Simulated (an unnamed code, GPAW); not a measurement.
# MgCl2 (model structure) sheet: optical absorption, part 2 of 2

Aim: how much light one layer of MgCl2 (model structure) absorbs, and at which energies. The structure is a model built here, which may or may not match a known phase. The cell is first relaxed with the unnamed code.

GPAW 26.7.0; DFT, PBE, plane-wave PAW (GPAW data sets), scalar-relativistic, RPA, optical limit.

So far: Set-up; Relaxation.

### 3. Ground state

The self-consistent density comes first; it also tells whether there is a gap, which decides the occupations and the need for a Drude term.

This step: DFT, PBE, plane-wave PAW (GPAW data sets), scalar-relativistic, ground state (GPAW 26.7.0).

The cell differs from the one that the last finished run ended in (c 29.503 → 18.874 Å).

gs.py reads:

```python
from ase import Atoms
from ase.dft.bandgap import bandgap
from gpaw import GPAW, PW, FermiDirac

atoms = Atoms(['Cl', 'Cl', 'Mg'],
              cell=[[3.676434386501, 0.007093225398, 0.000000000000],
                    [1.832074279861, 3.187432186756, 0.000000000000],
                    [0.000000000000, 0.000000000000, 18.873966840000]],
              scaled_positions=[[0.000504243333, 0.998826353333, 0.572705708000],
                                [0.333837576667, 0.332159686667, 0.427294292000],
                                [0.667170910000, 0.665493020000, 0.500000000000]],
              pbc=[True, True, False])
atoms.calc = GPAW(mode=PW(500), xc='PBE', kpts={'size': (7, 7, 1), 'gamma': True},
                  occupations=FermiDirac(0.05), maxiter=150, txt='gs.txt')
print('energy (eV)', atoms.get_potential_energy())
print('Fermi level (eV)', atoms.calc.get_fermi_level())
print('valence electrons', atoms.calc.get_number_of_electrons())
print('gap (eV)', bandgap(atoms.calc, output=None)[0])
print('direct gap (eV)', bandgap(atoms.calc, direct=True, output=None)[0])
atoms.calc.write('gs.gpw')
```

Run with:

```bash
> OMP_NUM_THREADS=1 python gs.py
```

Numbers of over 12 decimals in the logs are rounded to 6 here.

The program printed:

```text
__  _  _
 | _ |_)|_||  |
 |__||  | ||/\| - 26.7.0

Versions:
  Python: 3.12.14
  ASE:    3.29.0
  Numpy:  2.5.5
  Scipy:  1.18.1
  Libxc:  7.0.0

Input parameters:
  mode=PW(ecut=500.0),
  kpts=MonkhorstPack(size=(7, 7, 1), gamma=True),
  maxiter=150,
  occupations=Occupations(name='fermi-dirac', width=0.05, fixmagmom=False),
  xc=XC(name='PBE')

Diagonalizing LCAO Hamiltonian
Converting LCAO to pw mode

        Cl

            Mg

       Cl

Atoms  # Å, Bohr magnetons
|   | symbol |        x |        y |         z |    initial magnetic moments |
| 0 |     Cl | 1.831778 | 3.183695 | 10.809229 | ( 0.0000,  0.0000,  0.0000) |
| 1 |     Cl | 1.835873 | 1.061104 |  8.064738 | ( 0.0000,  0.0000,  0.0000) |
| 2 |     Mg | 3.672043 | 2.125946 |  9.436983 | ( 0.0000,  0.0000,  0.0000) |

Unit cell  # Å
| periodic |        x |        y |         z |   lengths |    angles |
|      yes | 3.676434 | 0.007093 |  0.000000 |  3.676441 | 90.000000 |
|      yes | 1.832074 | 3.187432 |  0.000000 |  3.676441 | 90.000000 |
|       no | 0.000000 | 0.000000 | 18.873967 | 18.873967 | 60.000000 |

Number of symmetries: 1
Symmetry operations  # r_c * U_cc + t_c -> r_c
|   | kind |            matrix            |
| 0 |  E   |  1, 0, 0,  0, 1, 0,  0, 0, 1 |

BZ-sampling:
  Number of BZ points: 49
  Number of IBZ points: 25

  Monkhorst-Pack size: [7, 7, 1]
  Monkhorst-Pack shift: [0, 0, 0]

K-points  # in reciprocal-cell coordinates
|     |                                coordinates |     weight |
|   0 | (  0.00000000,   0.00000000,   0.00000000) | 0.02040816 |
|   1 | (  0.00000000,   0.14285714,   0.00000000) | 0.04081633 |
|   2 | (  0.00000000,   0.28571429,   0.00000000) | 0.04081633 |
|   3 | (  0.00000000,   0.42857143,   0.00000000) | 0.04081633 |
|   4 | (  0.14285714,  -0.42857143,   0.00000000) | 0.04081633 |
|   5 | (  0.14285714,  -0.28571429,   0.00000000) | 0.04081633 |
|   6 | (  0.14285714,  -0.14285714,   0.00000000) | 0.04081633 |
|   7 | (  0.14285714,   0.00000000,   0.00000000) | 0.04081633 |
|   8 | (  0.14285714,   0.14285714,   0.00000000) | 0.04081633 |
|   9 | (  0.14285714,   0.28571429,   0.00000000) | 0.04081633 |
| ... |                                            |            |
|  24 | (  0.42857143,   0.42857143,   0.00000000) | 0.04081633 |

Plane wave coefficients: 5627
Cutoff: 500.0 eV

Spin-components: 1 (collinear spins)
Bands:           16
Projectors:      15
Spin-degeneracy: 2
Datatype:        complex128

Parallelization:
  kpt:    1
  domain: 1
  band:   1

Density:
  Valence electrons: 24.0
  Components: 1
  Grid points: [20 20 98]
  Charge: 0.0  # |e|

Potential:
  Grid points: [20 20 98]

species:
  Cl:
    name:    Chlorine
    id:
    Z:       17.0
    valence: 7
    core:    10
    charge:  0.0  # [|e|]
    compensation charges:
      type: gauss
      rc: 0.25  # [Å]
      lmax: 2
    cutoffs:
      filter: 1.40  # [Å]
      core: 1.49  # [Å]
    projectors
    | kind |    occ | energy [eV] | rcut [Å] |
    |   3s |  2.000 |     -20.689 |    0.794 |
    |   3p |  5.000 |      -8.594 |    0.794 |
    |    s |        |       6.523 |    0.794 |
    |    p |        |      18.617 |    0.794 |
    |    d |        |       0.000 |    0.794 |

    Using partial waves for Cl as LCAO basis

  Mg:
    name:    Magnesium
    id:
    Z:       12.0
    valence: 10
    core:    2
    charge:  0.0  # [|e|]
    compensation charges:
      type: gauss
      rc: 0.33  # [Å]
      lmax: 2
    cutoffs:
      filter: 1.86  # [Å]
      core: 0.54  # [Å]
    projectors
    | kind |    occ | energy [eV] | rcut [Å] |
    |   2s |  2.000 |     -79.840 |    1.090 |
    |   3s |  2.000 |      -4.705 |    1.090 |
    |   2p |  6.000 |     -46.613 |    1.085 |
    |   3p |  0.000 |      -1.330 |    1.085 |
    |    d |        |       0.000 |    1.037 |

    Using partial waves for Mg as LCAO basis

Reference energy: -30559.543680  # eV

eigensolver:
  PPCG
  Converge bands: occupied
  niter=2

density mixing:
  MSR1-Mixer
  Pratt-step length: 0.05
  Maximum mixing coefficient: 0.75
  Old densities: 10
  SVD Regularization: 0.005
  Good broyden scale: 1.0
  Trust region scale: 1.0
  Backstep threshold: 4.0
  History deletion threshold: 6.0
  Fourier metric: weight=20.0, sigma=0.015

occupation numbers:
  Fermi-Dirac:
    width: 0.0500  # eV

poisson solver:
  ecut: 4000.0  # eV

xc functional:
  name: PBE with 2 nearest neighbor stencil

convergence criteria:
- Maximum [total energy] change in last 3 cyles: 0.0005 eV / valence electron
- Maximum integral of absolute [dens]ity change: 0.0001 electrons / valence electron
- Maximum integral of absolute [eigenst]ate change: 4e-08 eV^2 / valence electron
maximum number of iterations: 150

SCF iterations
|iter     |      energy | eigst |  dens |
|iter:   1||  -11.059297 | +0.00 |       |
|iter:   2||  -11.018751 | -1.33 | -1.26 |
|iter:   3||  -10.849335 | -0.99 | -1.29 |
|iter:   4||  -10.819886 | -1.42 | -1.73 |
|iter:   5||  -10.821036 | -2.59 | -2.07 |
|iter:   6||  -10.821982c| -3.01 | -2.43 |
|iter:   7||  -10.822027c| -3.52 | -3.34 |
|iter:   8||  -10.822036c| -3.89 | -3.83 |
|iter:   9||  -10.822039c| -4.21 | -4.67c|
|iter:  10||  -10.822041c| -4.53 | -5.14c|
|iter:  11||  -10.822042c| -4.98 | -5.46c|
|iter:  12||  -10.822042c| -5.33 | -5.78c|
|iter:  13||  -10.822042c| -6.00 | -5.96c|
|iter:  14||  -10.822042c| -6.39 | -6.19c|
|iter:  15||  -10.822042c| -6.69 | -6.36c|
|iter:  16||  -10.822042c| -7.02 | -6.58c|
|iter:  17||  -10.822042c| -7.28 | -6.33c|
|iter:  18||  -10.822042c| -7.52c| -6.75c|

Converged in 18 steps
Energy contributions relative to reference atoms: (reference = -30559.543680)

Energy contributions:
  Kinetic:           8.455738
  Coulomb:          -8.105636
  Zero:             -0.007675
  External:          0.000000
  Xc:              -11.164469
  Entropy:          -0.000000
  Spinorbit:         0.000000
  ----------------------------
  Free energy:     -10.822042
  Extrapolated:    -10.822042

dipole moment: (-6.373786, 12.146573, 0.000022)  # |e|*Ang

Fermi level: -2.670
Eigenvalues  # (at kpt = [0.000, 0.000, 0.000])
| band index |      eig [eV] | occ [0-2] |
|          0 |       -79.055 |     2.000 |
|        ... |               |           |
|          4 |       -18.956 |     2.000 |
|          5 |       -18.301 |     2.000 |
|          6 |        -7.993 |     2.000 |
|          7 |        -5.970 |     2.000 |
|          8 |        -5.970 |     2.000 |
|          9 |        -5.818 |     2.000 |
|         10 |        -5.604 |     2.000 |
|         11 |        -5.604 |     2.000 |
|         12 |         0.379 |     0.000 |
|         13 |         1.611 |     0.000 |
|         14 |         2.427 |     0.000 |
|         15 |         2.474 |     0.000 |

Gap: 5.983 eV
Transition (v -> c):
  (s=0, k=0, n=11, [0.00, 0.00, 0.00]) -> (s=0, k=0, n=12, [0.00, 0.00, 0.00])
No difference between direct/indirect transitions
vacuum-level: 2.695  # V

--- standard output ---
energy (eV) -10.822042
Fermi level (eV) -2.670324
valence electrons 24.0
gap (eV) 5.982641
direct gap (eV) 5.982641
```

This step gave:

```
energy                 : -10.82 eV
Fermi energy           : -2.670 eV
gap on the k-mesh      : 5.983 eV
direct gap on the mesh : 5.983 eV
electrons              : 24
```

There is a gap, 5.98 eV on this mesh (points off the mesh can give less), so no carriers' term is needed.

### 4. Bands for the response

At the fixed density, many empty bands are solved on the mesh of the response, since the spectrum sums over them.

This step: DFT, PBE, plane-wave PAW (GPAW data sets), scalar-relativistic, bands at fixed density (GPAW 26.7.0).

nscf.py reads:

```python
from ase.dft.bandgap import bandgap
from gpaw import GPAW, FermiDirac

calc = GPAW('gs.gpw').fixed_density(kpts={'size': (18, 18, 1), 'gamma': True}, nbands=55, convergence={'bands': 49},
                                    occupations=FermiDirac(0.001), txt='nscf.txt')
print('gap (eV)', bandgap(calc, output=None)[0])
print('direct gap (eV)', bandgap(calc, direct=True, output=None)[0])
print('top band over the Fermi level (eV)', min(calc.get_eigenvalues(kpt=k)[48] for k in range(len(calc.get_ibz_k_points()))) - calc.get_fermi_level())
calc.write('full.gpw', mode='all')
```

Run with:

```bash
> OMP_NUM_THREADS=1 python nscf.py
```

The program printed:

```text
Diagonalizing LCAO Hamiltonian
Converting LCAO to pw mode
convergence criteria:
- Maximum integral of absolute [eigenst]ate change: 4e-08 eV^2 / valence electron
maximum number of iterations: 150

SCF iterations
|iter     |      energy | eigst |  dens |
|iter:   1||             | +3.61 |       |
|iter:   2||             | +2.32 |       |
|iter:   3||             | +1.54 |       |
|iter:   4||             | +0.63 |       |
|iter:   5||             | -0.06 |       |
|iter:   6||             | -0.86 |       |
|iter:   7||             | -1.47 |       |
|iter:   8||             | -2.18 |       |
|iter:   9||             | -2.75 |       |
|iter:  10||             | -3.40 |       |
|iter:  11||             | -3.94 |       |
|iter:  12||             | -4.56 |       |
|iter:  13||             | -5.09 |       |
|iter:  14||             | -5.64 |       |
|iter:  15||             | -6.10 |       |
|iter:  16||             | -6.54 |       |
|iter:  17||             | -6.94 |       |
|iter:  18||             | -7.26 |       |
|iter:  19||             | -7.57c|       |
SCF steps: 19
  __  _  _
 | _ |_)|_||  |
 |__||  | ||/\| - 26.7.0

Versions:
  Python: 3.12.14
  ASE:    3.29.0
  Numpy:  2.5.5
  Scipy:  1.18.1
  Libxc:  7.0.0

Input parameters:
  mode=PW(ecut=500.0),
  convergence={'bands': 49},
  gpts=array([20, 20, 98]),
  kpts=MonkhorstPack(size=(18, 18, 1), gamma=True),
  maxiter=150,
  nbands=55,
  occupations=Occupations(name='fermi-dirac', width=0.001, fixmagmom=False),
  parallel={},
  xc=XC(name='PBE')

--- standard output ---
gap (eV) 5.982641
direct gap (eV) 5.982641
top band over the Fermi level (eV) 17.997791
```

### 5. Dielectric function, RPA

Local fields let the induced charge screen the field inside the cell, which as a rule lowers ε, most along directions where the density is uneven.

This step: DFT, PBE, plane-wave PAW (GPAW data sets), scalar-relativistic, RPA, optical limit (GPAW 26.7.0).

df.py reads:

```python
from gpaw.response.df import DielectricFunction

df = DielectricFunction('full.gpw', frequencies={'type': 'nonlinear', 'domega0': 0.03, 'omega2': 8},
                        ecut=60,
                        eta=0.15,
                        nbands=49,
                        truncation='2D',
                        txt='df.txt')
for direction in ['x', 'z']:
    df.get_polarizability(xc='RPA', direction=direction, filename=f'df_{direction}.csv')
```

Run with:

```bash
> OMP_NUM_THREADS=1 python df.py
```

The program printed:

```text
Using integrator: PointIntegrator
NonLinearFrequencyDescriptor(from 0.000 to 97.120 eV, 538 points)
Nonperiodic BCs:  [False False  True]
Using integrator: PointIntegrator
NonLinearFrequencyDescriptor(from 0.000 to 97.120 eV, 538 points)
Nonperiodic BCs:  [False False  True]

Calculating chi0 body with:
    Ground state adapter containing:
    Number of spins: 1
    Number of kpoints: 324
    Number of irreducible kpoints: 164
    Number of completely occupied states: 12
    Number of partially occupied states: 12

    Linear response parametrization:
    q_c: [0.0, 0.0, 0.0]
    Number of frequency points: 538
    Planewave cutoff: 60.0
    Number of bands: 49
    Number of planewaves: 245
    Broadening (eta): 0.15

Integrating chi0 body.

Symmetries of q_c:
    Direct symmetries (Uq -> q): 1
    Indirect symmetries (TUq -> q): 1
In total 2 allowed symmetries.

164 groups of equivalent kpoints. 49.382716% reduction.

Integral kind: spectral function

Calculating chi0 optical extensions with:
    Ground state adapter containing:
    Number of spins: 1
    Number of kpoints: 324
    Number of irreducible kpoints: 164
    Number of completely occupied states: 12
    Number of partially occupied states: 12

    Linear response parametrization:
    Number of frequency points: 538
    Planewave cutoff: 60.0
    Number of bands: 49
    Number of planewaves: 245
    Broadening (eta): 0.15
Integrating chi0 head and wings.

Symmetries of q_c:
    Direct symmetries (Uq -> q): 1
    Indirect symmetries (TUq -> q): 1
In total 2 allowed symmetries.

164 groups of equivalent kpoints. 49.382716% reduction.

Integral kind: spectral function wings
```

Read-outs, printed or worked out from the files:

- static polarisability along x: 0.7976 Å
- strongest absorbance peak: 8.501 eV
- peak absorbance: 11.94 %

Some rows of df_x.csv (energy; Re and Im without local fields; Re and Im with them):

```text
0.000000, 1.032047, -0.000000, 0.797624, -0.000000
0.429336, 1.034160, 0.001482, 0.799166, 0.001082
0.878195, 1.040958, 0.003080, 0.804128, 0.002249
1.347938, 1.053343, 0.004865, 0.813176, 0.003556
1.840057, 1.072610, 0.006941, 0.827269, 0.005081
2.356191, 1.100675, 0.009471, 0.847839, 0.006951
2.898142, 1.140482, 0.012731, 0.877110, 0.009382
3.467895, 1.196822, 0.017234, 0.918759, 0.012786
4.067647, 1.278212, 0.024086, 0.979468, 0.018081
4.699832, 1.402157, 0.036313, 1.073459, 0.027883
5.367152, 1.617274, 0.068070, 1.242478, 0.055121
6.072622, 1.994107, 0.449820, 1.547608, 0.414950
6.819608, 1.953387, 0.620076, 1.374295, 0.568769
7.611886, 2.736994, 1.197528, 1.816099, 0.920009
8.453705, 1.261220, 3.398709, 1.000703, 2.504623
9.349861, 0.693414, 2.229239, 0.149063, 1.354214
10.305790, 0.108465, 2.225928, 0.020230, 1.201561
11.327680, -1.156909, 2.675522, 0.213794, 1.421903
12.422601, -1.045919, 1.220530, -0.350086, 1.061500
13.598673, -0.738133, 0.862298, -0.360205, 0.601311
14.865263, -0.843446, 0.483846, -0.442613, 0.666710
```

The absorbance of the free sheet, E ∥ x has structure finer than the step of the table below, so its rows give means over 1 eV, whole bins alone (the curve runs from 0 to 15.0 eV). Peaks (eV: height): 8.5: 11.9, 11.6: 10.4, 14.4: 6.64.

Values under the direct gap are tails of Lorentzian lines. Absorbance of the free sheet, E ∥ x against photon energy; means over each step:

```
photon energy (eV)  absorbance of the free sheet, E ∥ x (%)
                 1                                  0.00180
                 2                                  0.00741
                 3                                   0.0195
                 4                                   0.0457
                 5                                    0.126
                 6                                     1.20
                 7                                     2.61
                 8                                     7.65
                 9                                     8.99
                10                                     7.72
                11                                     8.02
                12                                     8.78
                13                                     6.79
                14                                     5.95
```

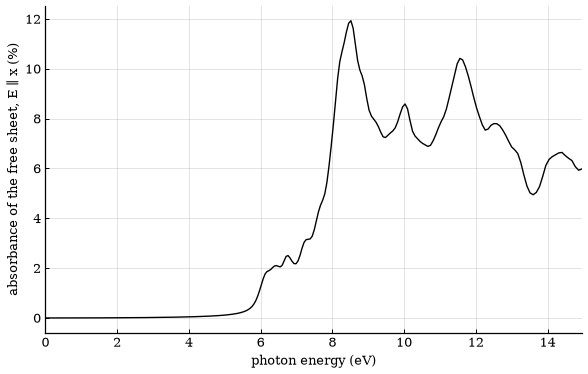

Absorbance of the free sheet, E ∥ x, plotted against photon energy.

The Im polarisability per area has structure finer than the step of the table below, so its rows give means over 1 eV, whole bins alone (the curve runs from 0 to 15.0 eV). Peaks (eV: height): E ∥ x 8.5: 2.51, 11.6: 1.59; E ∥ z 10.6: 0.157, 13.8: 0.251.

Values under the direct gap are tails of Lorentzian lines. Table of Im polarisability per area by photon energy; means over each step:

```
photon energy (eV)  E ∥ x (Å)  E ∥ z (Å)
                 1    0.00260     3.0e-4
                 2    0.00567     6.3e-4
                 3     0.0100    0.00103
                 4     0.0177    0.00157
                 5     0.0391    0.00258
                 6      0.313     0.0110
                 7      0.599     0.0313
                 8       1.63     0.0440
                 9       1.75     0.0777
                10       1.32      0.111
                11       1.25      0.142
                12       1.27      0.109
                13      0.885      0.130
                14      0.710      0.214
```

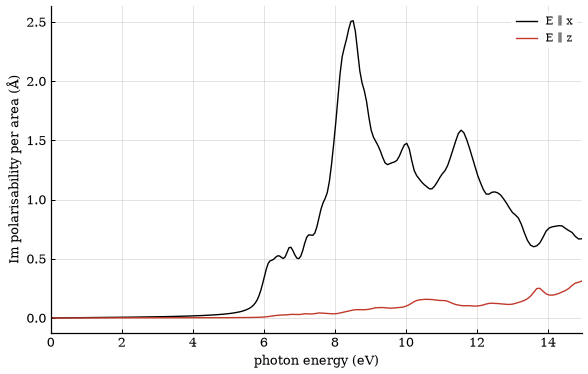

Im polarisability per area against photon energy.

Table of Re polarisability per area by photon energy:

```
photon energy (eV)  E ∥ x (Å)  E ∥ z (Å)
                 0      0.798      0.278
                 2      0.833      0.282
                 4      0.972      0.296
                 6       1.56      0.334
                 8       2.06      0.363
                10      0.162      0.407
                12     -0.440      0.380
                14     -0.251      0.433
```

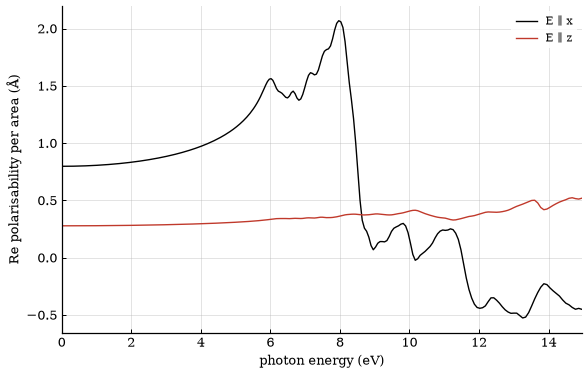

Re polarisability per area against photon energy.

### 6. What came out

| Item | Value |
| --- | --- |
| static polarisability along x | 0.798 Å |
| strongest absorbance peak | 8.50 eV |
| peak absorbance | 11.9 % |

**Reading.** At this level (PBE, RPA) the MgCl2 sheet has a static in-plane polarisability of 0.80 Å and absorbs 0.0 % of green light at normal incidence. In the base run the highest peak of the absorbance is 11.9 % of normally incident light, at 8.50 eV (E ∥ x, up to 15 eV). On the mesh the gap is 5.98 eV and the least direct gap 5.98 eV. Excitons and phonon-assisted transitions are missing; PBE gaps are as a rule too small, which pulls the onset down and the polarisability up. The sum runs over mesh points, so small or evenly spaced maxima can still be ripples of the mesh. GPAW gives the polarisability directly, with the Coulomb interaction cut off across the sheet.

[Machine, clock and banner lines and Python warnings are left out of the logs.]

[Logs are printed without paths, hosts, clocks, repeated set-up lines and the standing remarks that a program may print on its own settings, such as how far it seeks lower states.]

[Hosts, paths, dates, database ids (printed as entryN), source tags and the programs' standing remarks are cut or masked in the printed files.]
